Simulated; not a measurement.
# GeS (singlet): PBE, BLYP, r2SCAN, B97M-V, PBE0, B3LYP, wB97M-V, B2PLYP over vertical spin and charge gaps, def2-QZVPP

Aim: run GeS (singlet) with these functionals over vertical spin and charge gaps, and hold them against the top wave-function level at the same points.

Computed with an electronic-structure code, Gaussian basis. Level: def2-QZVPP, all electrons in the functionals, frozen cores in the correlation of double hybrids and RPA.

To be run: PBE, BLYP, r2SCAN, B97M-V, PBE0, B3LYP, wB97M-V, B2PLYP, at charge 0, singlet; charge 0, triplet; charge 1, doublet.

6 further runs of the same task are left out: 6 set aside as unsound or not needed.

## (1) What is computed

The geometry is a PBE0/def2-TZVP stationary point (not a proven minimum). No spin-orbit coupling is included. The filled d shell of Ge may be among the frozen orbitals whatever the setting's name suggests; the logs give the count.

2 atoms, charge 0, spin multiplicity 1.

Atoms are counted from 1 here; the program's logs count them from 0.

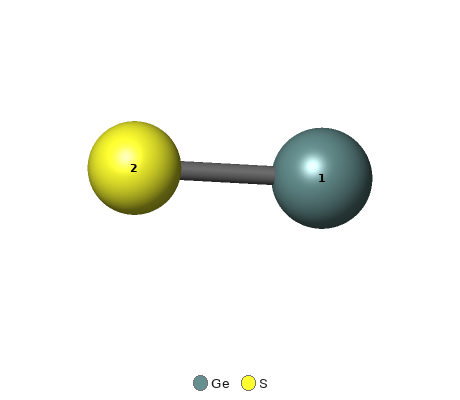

The structure; germanium teal, sulfur yellow; atoms are numbered from 1 in the order of the file.

No dispersion term is added; B97M-V, wB97M-V hold VV10 nonlocal correlation. B3LYP takes the VWN-RPA correlation.

The geometry shown and the zero of energy belong to the point charge 0, singlet. The yardstick, RCCSD(T), and other wave-function levels (R restricted, U unrestricted, valence and pair active spaces) come from earlier runs.

## (2) PBE, charge 0, singlet

Input file in.yaml:

```yaml
crystal:
  periodic: [false, false, false]
  atoms:
    - {symbol: Ge, position_ang: [0.000000, 0.000000, 0.000000]}
    - {symbol: S, position_ang: [0.000000, 0.000000, 2.014500]}
basis:
  gaussian: {orbitals: "def2-QZVPP.json"}
hamiltonian: {xc: {name: PBE}}
output: {orbitals: {seedname: orbitals}}
```

On the command line:

```sh
$ dft run in.yaml --threads 1 --pin off --events-out ev --progress --plain --max-ram 2393MiB
```

What it wrote:

```text
Functional definition: PBE
  name "PBE"
  cite "Perdew, Burke & Ernzerhof, Phys. Rev. Lett. 77, 3865 (1996) doi:10.1103/PhysRevLett.77.3865"
  parent pbe
  parameter kappa = 0.804
  parameter beta = 0.06672455060314922
  exchange = pbe_x(kappa = kappa, mu = beta*pi^2/3)
  correlation = pbe_c(beta = beta)
825 factors; their error is unknown
mean field evaluation 1: about -67340.5580 eV, gradient 3.5e1 eV
mean field evaluation 2: about -67298.1205 eV, gradient 1.1e2 eV
mean field evaluation 4: about -67343.1888 eV, gradient 7.5e0 eV
mean field evaluation 8: about -67343.3314 eV, gradient 8.8e-2 eV
mean field -67343.31708330 eV, -2474.8212558713 hartree, gradient 8.8e-5 eV, S^2 0.000000; 0 other end points of the search recorded, 0 dependent functions left out
reference -67343.31710992 eV, -2474.8212568498 hartree; 24, 24 occupied and 135, 135 virtual orbitals, 825 factors
Total energy: -67343.31710992 eV, -2474.8212568498 hartree
```

It took 1.8 s on 1 thread of Arm Neoverse V1, shared host.

## (3) PBE, charge 0, triplet

in.yaml, as its differences from that of step 2:

```diff
@@ -7,2 +7,3 @@
   gaussian: {orbitals: "def2-QZVPP.json"}
+magnetization: {spin_polarized: true, initial_magnetization: 2}
 hamiltonian: {xc: {name: PBE}}
```

Launched as before.

What it wrote (excerpt; [...] marks lines left out):

```text
Functional definition: PBE
  name "PBE"
  cite "Perdew, Burke & Ernzerhof, Phys. Rev. Lett. 77, 3865 (1996) doi:10.1103/PhysRevLett.77.3865"
  parent pbe
[...]
825 factors; their error is unknown
[...]
mean field -67340.03977719 eV, -2474.7008170934 hartree, gradient 7.9e-6 eV, S^2 2.004968; 14 other end points of the search recorded, 0 dependent functions left out
reference -67340.03980712 eV, -2474.7008181934 hartree; 25, 23 occupied and 134, 136 virtual orbitals, 825 factors
Total energy: -67340.03980712 eV, -2474.7008181934 hartree
```

It took 32 s on 1 thread of Arm Neoverse V1, shared host; peak memory 0.34 GiB.

From the report: ⟨S²⟩ of the determinant 2.005 (pure triplet: 2.00).

From charge 0, singlet: +3.277 eV.

## (4) PBE, charge 1, doublet

in.yaml, as its differences from that of step 3:

```diff
@@ -7,3 +7,4 @@
   gaussian: {orbitals: "def2-QZVPP.json"}
-magnetization: {spin_polarized: true, initial_magnetization: 2}
+total_charge: 1
+magnetization: {spin_polarized: true, initial_magnetization: 1}
 hamiltonian: {xc: {name: PBE}}
```

The command is unchanged.

What it wrote:

```text
Functional definition: PBE
  name "PBE"
  cite "Perdew, Burke & Ernzerhof, Phys. Rev. Lett. 77, 3865 (1996) doi:10.1103/PhysRevLett.77.3865"
  parent pbe
  parameter kappa = 0.804
  parameter beta = 0.06672455060314922
  exchange = pbe_x(kappa = kappa, mu = beta*pi^2/3)
  correlation = pbe_c(beta = beta)
825 factors; their error is unknown
mean field evaluation 1: about -67322.1184 eV, gradient 4.5e1 eV
mean field evaluation 2: about -67218.9868 eV, gradient 1.2e2 eV
mean field evaluation 4: about -67329.4825 eV, gradient 2.5e1 eV
mean field evaluation 8: about -67333.1352 eV, gradient 3.3e-1 eV
mean field evaluation 16: about -67333.1216 eV, gradient 3.5e-4 eV
mean field evaluation 32: about -67333.1217 eV, gradient 1.4e-1 eV
mean field evaluation 64: about -67333.0461 eV, gradient 3.6e-2 eV
mean field -67333.12308395 eV, -2474.4466333050 hartree, gradient 5.9e-6 eV, S^2 0.755098; 9 other end points of the search recorded, 0 dependent functions left out
reference -67333.12311804 eV, -2474.4466345580 hartree; 24, 23 occupied and 135, 136 virtual orbitals, 825 factors
Total energy: -67333.12311804 eV, -2474.4466345580 hartree
```

Wall time 25 s (1 thread of Arm Neoverse V1, shared host); peak memory 0.31 GiB.

From the report: ⟨S²⟩ of the determinant 0.755 (pure doublet: 0.75).

From charge 0, singlet: +10.194 eV.

## (5) BLYP, charge 0, singlet

Input file in.yaml:

```yaml
crystal:
  periodic: [false, false, false]
  atoms:
    - {symbol: Ge, position_ang: [0.000000, 0.000000, 0.000000]}
    - {symbol: S, position_ang: [0.000000, 0.000000, 2.014500]}
basis:
  gaussian: {orbitals: "def2-QZVPP.json"}
hamiltonian: {xc: {name: BLYP}}
```

Launched as before.

What it wrote:

```text
Functional definition: BLYP
  name "BLYP"
  cite "Becke, Phys. Rev. A 38, 3098 (1988) doi:10.1103/PhysRevA.38.3098"
  cite "Lee, Yang & Parr, Phys. Rev. B 37, 785 (1988) doi:10.1103/PhysRevB.37.785"
  parameter beta = 0.0042
  parameter a = 0.04918
  parameter b = 0.132
  parameter c = 0.2533
  parameter d = 0.349
  exchange = b88_x(beta = beta)
  correlation = lyp_c(a = a, b = b, c = c, d = d)
825 factors; their error is unknown
mean field evaluation 1: about -67355.3354 eV, gradient 3.7e1 eV
mean field evaluation 2: about -67308.7327 eV, gradient 1.2e2 eV
mean field evaluation 4: about -67358.2059 eV, gradient 8.2e0 eV
mean field evaluation 8: about -67358.3825 eV, gradient 1.1e-1 eV
mean field evaluation 16: about -67358.3690 eV, gradient 2.8e-5 eV
mean field -67358.36900813 eV, -2475.3744039064 hartree, gradient 2.8e-5 eV, S^2 0.000000; 0 other end points of the search recorded, 0 dependent functions left out
reference -67358.36923657 eV, -2475.3744123013 hartree; 24, 24 occupied and 135, 135 virtual orbitals, 825 factors
Total energy: -67358.36923657 eV, -2475.3744123013 hartree
```

It took 2.1 s on 1 thread of Arm Neoverse V1, shared host.

## (6) BLYP, charge 0, triplet

in.yaml, as its differences from that of step 5:

```diff
@@ -7,2 +7,3 @@
   gaussian: {orbitals: "def2-QZVPP.json"}
+magnetization: {spin_polarized: true, initial_magnetization: 2}
 hamiltonian: {xc: {name: BLYP}}
```

Launched as before.

What it wrote (excerpt; [...] marks lines left out):

```text
Functional definition: BLYP
  name "BLYP"
  cite "Becke, Phys. Rev. A 38, 3098 (1988) doi:10.1103/PhysRevA.38.3098"
  cite "Lee, Yang & Parr, Phys. Rev. B 37, 785 (1988) doi:10.1103/PhysRevB.37.785"
[...]
825 factors; their error is unknown
[...]
mean field -67355.02546576 eV, -2475.2515309908 hartree, gradient 1.2e-5 eV, S^2 2.003332; 14 other end points of the search recorded, 0 dependent functions left out
reference -67355.02569909 eV, -2475.2515395655 hartree; 25, 23 occupied and 134, 136 virtual orbitals, 825 factors
Total energy: -67355.02569909 eV, -2475.2515395655 hartree
```

It took 28 s on 1 thread of Arm Neoverse V1, shared host; peak memory 0.32 GiB.

From the report: ⟨S²⟩ of the determinant 2.003 (pure triplet: 2.00).

From charge 0, singlet: +3.344 eV.

## (7) BLYP, charge 1, doublet

in.yaml, as its differences from that of step 6:

```diff
@@ -7,3 +7,4 @@
   gaussian: {orbitals: "def2-QZVPP.json"}
-magnetization: {spin_polarized: true, initial_magnetization: 2}
+total_charge: 1
+magnetization: {spin_polarized: true, initial_magnetization: 1}
 hamiltonian: {xc: {name: BLYP}}
```

The command is unchanged.

What it wrote (excerpt; [...] marks lines left out):

```text
Functional definition: BLYP
  name "BLYP"
  cite "Becke, Phys. Rev. A 38, 3098 (1988) doi:10.1103/PhysRevA.38.3098"
  cite "Lee, Yang & Parr, Phys. Rev. B 37, 785 (1988) doi:10.1103/PhysRevB.37.785"
[...]
825 factors; their error is unknown
[...]
mean field -67348.30778857 eV, -2475.0046609075 hartree, gradient 1.1e-6 eV, S^2 0.755823; 9 other end points of the search recorded, 0 dependent functions left out
reference -67348.30804021 eV, -2475.0046701548 hartree; 24, 23 occupied and 135, 136 virtual orbitals, 825 factors
Total energy: -67348.30804021 eV, -2475.0046701548 hartree
```

It took 23 s on 1 thread of Arm Neoverse V1, shared host; peak memory 0.31 GiB.

From the report: ⟨S²⟩ of the determinant 0.756 (pure doublet: 0.75).

From charge 0, singlet: +10.061 eV.

## (8) r2SCAN, charge 0, singlet

in.yaml, as its differences from that of step 7:

```diff
@@ -7,4 +7,2 @@
   gaussian: {orbitals: "def2-QZVPP.json"}
-total_charge: 1
-magnetization: {spin_polarized: true, initial_magnetization: 1}
-hamiltonian: {xc: {name: BLYP}}
+hamiltonian: {xc: {name: r2SCAN}}
```

Same command.

What it wrote:

```text
Functional definition: r2SCAN
  name "r2SCAN"
  cite "Furness, Kaplan, Ning, Perdew & Sun, J. Phys. Chem. Lett. 11, 8208 (2020) doi:10.1021/acs.jpclett.0c02405"
  cite "Furness, Kaplan, Ning, Perdew & Sun, J. Phys. Chem. Lett. 11, 9248 (2020) doi:10.1021/acs.jpclett.0c03077"
  parent r2scan
  parameter k0 = 0.174
  parameter k1 = 0.065
  parameter a1 = 4.9479
  exchange = r2scan_x(k0 = k0, k1 = k1, a1 = a1)
  correlation = r2scan_c
825 factors; their error is unknown
mean field evaluation 1: about -67353.0471 eV, gradient 3.0e1 eV
mean field evaluation 2: about -67322.7068 eV, gradient 9.8e1 eV
mean field evaluation 4: about -67355.1343 eV, gradient 5.9e0 eV
mean field evaluation 8: about -67355.2225 eV, gradient 2.1e-2 eV
mean field evaluation 16: about -67355.2108 eV, gradient 4.9e-5 eV
mean field -67355.21082972 eV, -2475.2583429906 hartree, gradient 4.9e-5 eV, S^2 0.000000; 0 other end points of the search recorded, 0 dependent functions left out
reference -67355.21083827 eV, -2475.2583433049 hartree; 24, 24 occupied and 135, 135 virtual orbitals, 825 factors
Total energy: -67355.21083827 eV, -2475.2583433049 hartree
```

Wall time 5.5 s (1 thread of Arm Neoverse V1, shared host).

## (9) r2SCAN, charge 0, triplet

in.yaml, as its differences from that of step 8:

```diff
@@ -7,2 +7,3 @@
   gaussian: {orbitals: "def2-QZVPP.json"}
+magnetization: {spin_polarized: true, initial_magnetization: 2}
 hamiltonian: {xc: {name: r2SCAN}}
```

Same command.

What it wrote (excerpt; [...] marks lines left out):

```text
Functional definition: r2SCAN
  name "r2SCAN"
  cite "Furness, Kaplan, Ning, Perdew & Sun, J. Phys. Chem. Lett. 11, 8208 (2020) doi:10.1021/acs.jpclett.0c02405"
  cite "Furness, Kaplan, Ning, Perdew & Sun, J. Phys. Chem. Lett. 11, 9248 (2020) doi:10.1021/acs.jpclett.0c03077"
  parent r2scan
[...]
825 factors; their error is unknown
[...]
mean field -67352.01456467 eV, -2475.1408824164 hartree, gradient 5.9e-6 eV, S^2 2.010468; 12 other end points of the search recorded, 0 dependent functions left out
reference -67352.01457735 eV, -2475.1408828824 hartree; 25, 23 occupied and 134, 136 virtual orbitals, 825 factors
Total energy: -67352.01457735 eV, -2475.1408828824 hartree
```

Wall time 1.8 min (1 thread of Arm Neoverse V1, shared host); peak memory 0.39 GiB.

From the report: ⟨S²⟩ of the determinant 2.010 (pure triplet: 2.00).

From charge 0, singlet: +3.196 eV.

## (10) r2SCAN, charge 1, doublet

in.yaml, as its differences from that of step 9:

```diff
@@ -7,3 +7,4 @@
   gaussian: {orbitals: "def2-QZVPP.json"}
-magnetization: {spin_polarized: true, initial_magnetization: 2}
+total_charge: 1
+magnetization: {spin_polarized: true, initial_magnetization: 1}
 hamiltonian: {xc: {name: r2SCAN}}
```

Same command.

What it wrote (excerpt; [...] marks lines left out):

```text
Functional definition: r2SCAN
  name "r2SCAN"
  cite "Furness, Kaplan, Ning, Perdew & Sun, J. Phys. Chem. Lett. 11, 8208 (2020) doi:10.1021/acs.jpclett.0c02405"
  cite "Furness, Kaplan, Ning, Perdew & Sun, J. Phys. Chem. Lett. 11, 9248 (2020) doi:10.1021/acs.jpclett.0c03077"
  parent r2scan
[...]
825 factors; their error is unknown
[...]
mean field -67344.94270087 eV, -2474.8809962153 hartree, gradient 2.7e-6 eV, S^2 0.776939; 9 other end points of the search recorded, 0 dependent functions left out
reference -67344.94271449 eV, -2474.8809967158 hartree; 24, 23 occupied and 135, 136 virtual orbitals, 825 factors
Total energy: -67344.94271449 eV, -2474.8809967158 hartree
```

Wall time 80 s (1 thread of Arm Neoverse V1, shared host); peak memory 0.35 GiB.

From the report: ⟨S²⟩ of the determinant 0.777 (pure doublet: 0.75).

From charge 0, singlet: +10.268 eV.

## (11) B97M-V, charge 0, singlet

in.yaml, as its differences from that of step 10:

```diff
@@ -7,4 +7,2 @@
   gaussian: {orbitals: "def2-QZVPP.json"}
-total_charge: 1
-magnetization: {spin_polarized: true, initial_magnetization: 1}
-hamiltonian: {xc: {name: r2SCAN}}
+hamiltonian: {xc: {name: B97M-V}}
```

Same command.

What it wrote (excerpt; [...] marks lines left out):

```text
Functional definition: B97M-V
  name "B97M-V"
  cite "Mardirossian & Head-Gordon, J. Chem. Phys. 142, 074111 (2015) doi:10.1063/1.4907719"
  cite "Becke, J. Chem. Phys. 107, 8554 (1997) doi:10.1063/1.475007"
  cite "Vydrov & Van Voorhis, J. Chem. Phys. 133, 244103 (2010) doi:10.1063/1.3521275"
  # Of w^i u^j: cxij and so on, Table III.
[...]
  gx(w, u) = cx00 + cx01*u + cx02*u^2 + (cx10 + cx11*u)*w
  gss(w, u) = css00 + css02*u^2 + css10*w + (css32*w^3 + css42*w^4)*u^2
  gos(w, u) = cos00 + cos01*u + cos03*u^3 + cos10*w + cos32*w^3*u^2
[...]
      + integral(e_c_pw_mod_opposite_spin*gos(b97_w_opposite, b97_u_opposite)) + vv10(b, c)
825 factors; their error is unknown
[...]
mean field -67342.74885938 eV, -2474.8003740277 hartree, gradient 3.1e-5 eV, S^2 0.000000; 0 other end points of the search recorded, 0 dependent functions left out
reference -67342.74890044 eV, -2474.8003755364 hartree; 24, 24 occupied and 135, 135 virtual orbitals, 825 factors
Total energy: -67342.74890044 eV, -2474.8003755364 hartree
```

Run time: 7.5 s. Hardware: 1 thread of Arm Neoverse V1, shared host.

## (12) B97M-V, charge 0, triplet

in.yaml, as its differences from that of step 11:

```diff
@@ -7,2 +7,3 @@
   gaussian: {orbitals: "def2-QZVPP.json"}
+magnetization: {spin_polarized: true, initial_magnetization: 2}
 hamiltonian: {xc: {name: B97M-V}}
```

The command is unchanged.

What it wrote (excerpt; [...] marks lines left out):

```text
Functional definition: B97M-V
  name "B97M-V"
  cite "Mardirossian & Head-Gordon, J. Chem. Phys. 142, 074111 (2015) doi:10.1063/1.4907719"
  cite "Becke, J. Chem. Phys. 107, 8554 (1997) doi:10.1063/1.475007"
  cite "Vydrov & Van Voorhis, J. Chem. Phys. 133, 244103 (2010) doi:10.1063/1.3521275"
  # Of w^i u^j: cxij and so on, Table III.
[...]
  gx(w, u) = cx00 + cx01*u + cx02*u^2 + (cx10 + cx11*u)*w
  gss(w, u) = css00 + css02*u^2 + css10*w + (css32*w^3 + css42*w^4)*u^2
  gos(w, u) = cos00 + cos01*u + cos03*u^3 + cos10*w + cos32*w^3*u^2
[...]
      + integral(e_c_pw_mod_opposite_spin*gos(b97_w_opposite, b97_u_opposite)) + vv10(b, c)
825 factors; their error is unknown
[...]
mean field -67339.41995739 eV, -2474.6780391360 hartree, gradient 2.9e-6 eV, S^2 2.005869; 14 other end points of the search recorded, 0 dependent functions left out
reference -67339.42000022 eV, -2474.6780407099 hartree; 25, 23 occupied and 134, 136 virtual orbitals, 825 factors
Total energy: -67339.42000022 eV, -2474.6780407099 hartree
```

Run time: 2 min. Hardware: 1 thread of Arm Neoverse V1, shared host; peak memory 0.45 GiB.

From the report: ⟨S²⟩ of the determinant 2.006 (pure triplet: 2.00).

From charge 0, singlet: +3.329 eV.

## (13) B97M-V, charge 1, doublet

in.yaml, as its differences from that of step 12:

```diff
@@ -7,3 +7,4 @@
   gaussian: {orbitals: "def2-QZVPP.json"}
-magnetization: {spin_polarized: true, initial_magnetization: 2}
+total_charge: 1
+magnetization: {spin_polarized: true, initial_magnetization: 1}
 hamiltonian: {xc: {name: B97M-V}}
```

The command is unchanged.

What it wrote (excerpt; [...] marks lines left out):

```text
Functional definition: B97M-V
  name "B97M-V"
  cite "Mardirossian & Head-Gordon, J. Chem. Phys. 142, 074111 (2015) doi:10.1063/1.4907719"
  cite "Becke, J. Chem. Phys. 107, 8554 (1997) doi:10.1063/1.475007"
  cite "Vydrov & Van Voorhis, J. Chem. Phys. 133, 244103 (2010) doi:10.1063/1.3521275"
  # Of w^i u^j: cxij and so on, Table III.
[...]
  gx(w, u) = cx00 + cx01*u + cx02*u^2 + (cx10 + cx11*u)*w
  gss(w, u) = css00 + css02*u^2 + css10*w + (css32*w^3 + css42*w^4)*u^2
  gos(w, u) = cos00 + cos01*u + cos03*u^3 + cos10*w + cos32*w^3*u^2
[...]
      + integral(e_c_pw_mod_opposite_spin*gos(b97_w_opposite, b97_u_opposite)) + vv10(b, c)
825 factors; their error is unknown
[...]
mean field -67332.53665786 eV, -2474.4250825439 hartree, gradient 5.0e-6 eV, S^2 0.762408; 10 other end points of the search recorded, 0 dependent functions left out
reference -67332.53670638 eV, -2474.4250843268 hartree; 24, 23 occupied and 135, 136 virtual orbitals, 825 factors
Total energy: -67332.53670638 eV, -2474.4250843268 hartree
```

Run time: 1.7 min. Hardware: 1 thread of Arm Neoverse V1, shared host; peak memory 0.41 GiB.

From the report: ⟨S²⟩ of the determinant 0.762 (pure doublet: 0.75).

From charge 0, singlet: +10.212 eV.

## (14) PBE0, charge 0, singlet

Input file in.yaml:

```yaml
crystal:
  periodic: [false, false, false]
  atoms:
    - {symbol: Ge, position_ang: [0.000000, 0.000000, 0.000000]}
    - {symbol: S, position_ang: [0.000000, 0.000000, 2.014500]}
basis:
  gaussian: {orbitals: "def2-QZVPP.json"}
hamiltonian: {xc: {name: PBE0}}
output: {orbitals: {seedname: orbitals}}
```

The command is unchanged.

What it wrote:

```text
Functional definition: PBE0
  name "PBE0"
  cite "Adamo & Barone, J. Chem. Phys. 110, 6158 (1999) doi:10.1063/1.478522"
  cite "Perdew, Burke & Ernzerhof, Phys. Rev. Lett. 77, 3865 (1996) doi:10.1103/PhysRevLett.77.3865"
  parent pbe
  parameter a = 0.25
  parameter kappa = 0.804
  parameter beta = 0.06672455060314922
  exchange = (1 - a)*pbe_x(kappa = kappa, mu = beta*pi^2/3) + a*exact_x
  correlation = pbe_c(beta = beta)
920 factors; their error is unknown
mean field evaluation 1: about -67342.9879 eV, gradient 2.9e1 eV
mean field evaluation 2: about -67327.0074 eV, gradient 7.7e1 eV
mean field evaluation 4: about -67345.1058 eV, gradient 3.6e0 eV
mean field evaluation 8: about -67345.2920 eV, gradient 4.3e-1 eV
mean field evaluation 16: about -67345.2920 eV, gradient 8.7e-6 eV
mean field -67345.29204923 eV, -2474.8938345306 hartree, gradient 8.7e-6 eV, S^2 0.000000; 0 other end points of the search recorded, 0 dependent functions left out
reference -67345.29206940 eV, -2474.8938352721 hartree; 24, 24 occupied and 135, 135 virtual orbitals, 920 factors
Total energy: -67345.29206940 eV, -2474.8938352721 hartree
```

It took 3.4 s on 1 thread of Arm Neoverse V1, shared host; peak memory 0.28 GiB.

## (15) PBE0, charge 0, triplet

in.yaml, as its differences from that of step 14:

```diff
@@ -7,2 +7,3 @@
   gaussian: {orbitals: "def2-QZVPP.json"}
+magnetization: {spin_polarized: true, initial_magnetization: 2}
 hamiltonian: {xc: {name: PBE0}}
```

Same command.

What it wrote:

```text
Functional definition: PBE0
  name "PBE0"
  cite "Adamo & Barone, J. Chem. Phys. 110, 6158 (1999) doi:10.1063/1.478522"
  cite "Perdew, Burke & Ernzerhof, Phys. Rev. Lett. 77, 3865 (1996) doi:10.1103/PhysRevLett.77.3865"
  parent pbe
  parameter a = 0.25
  parameter kappa = 0.804
  parameter beta = 0.06672455060314922
  exchange = (1 - a)*pbe_x(kappa = kappa, mu = beta*pi^2/3) + a*exact_x
  correlation = pbe_c(beta = beta)
920 factors; their error is unknown
mean field evaluation 1: about -67340.4865 eV, gradient 1.8e1 eV
mean field evaluation 2: about -67334.9403 eV, gradient 3.7e1 eV
mean field evaluation 4: about -67341.9160 eV, gradient 1.4e0 eV
mean field evaluation 8: about -67342.0798 eV, gradient 3.1e-1 eV
mean field evaluation 16: about -67342.0799 eV, gradient 5.8e-5 eV
mean field evaluation 32: about -67342.1285 eV, gradient 7.6e-2 eV
mean field -67342.12908691 eV, -2474.7775978094 hartree, gradient 3.9e-6 eV, S^2 2.010541; 3 other end points of the search recorded, 0 dependent functions left out
reference -67342.12910966 eV, -2474.7775986455 hartree; 25, 23 occupied and 134, 136 virtual orbitals, 920 factors
Total energy: -67342.12910966 eV, -2474.7775986455 hartree
```

Run time: 35 s. Hardware: 1 thread of Arm Neoverse V1, shared host; peak memory 0.5 GiB.

From the report: ⟨S²⟩ of the determinant 2.011 (pure triplet: 2.00).

From charge 0, singlet: +3.163 eV.

## (16) PBE0, charge 1, doublet

in.yaml, as its differences from that of step 15:

```diff
@@ -7,3 +7,4 @@
   gaussian: {orbitals: "def2-QZVPP.json"}
-magnetization: {spin_polarized: true, initial_magnetization: 2}
+total_charge: 1
+magnetization: {spin_polarized: true, initial_magnetization: 1}
 hamiltonian: {xc: {name: PBE0}}
```

Launched as before.

What it wrote (excerpt; [...] marks lines left out):

```text
Functional definition: PBE0
  name "PBE0"
  cite "Adamo & Barone, J. Chem. Phys. 110, 6158 (1999) doi:10.1063/1.478522"
  cite "Perdew, Burke & Ernzerhof, Phys. Rev. Lett. 77, 3865 (1996) doi:10.1103/PhysRevLett.77.3865"
  parent pbe
[...]
920 factors; their error is unknown
[...]
mean field -67335.12314151 eV, -2474.5201340648 hartree, gradient 7.9e-6 eV, S^2 0.755585; 4 other end points of the search recorded, 0 dependent functions left out
reference -67335.12316645 eV, -2474.5201349813 hartree; 24, 23 occupied and 135, 136 virtual orbitals, 920 factors
Total energy: -67335.12316645 eV, -2474.5201349813 hartree
```

Run time: 41 s. Hardware: 1 thread of Arm Neoverse V1, shared host; peak memory 0.5 GiB.

From the report: ⟨S²⟩ of the determinant 0.756 (pure doublet: 0.75).

From charge 0, singlet: +10.169 eV.

(Continued in part 2 of 2.)
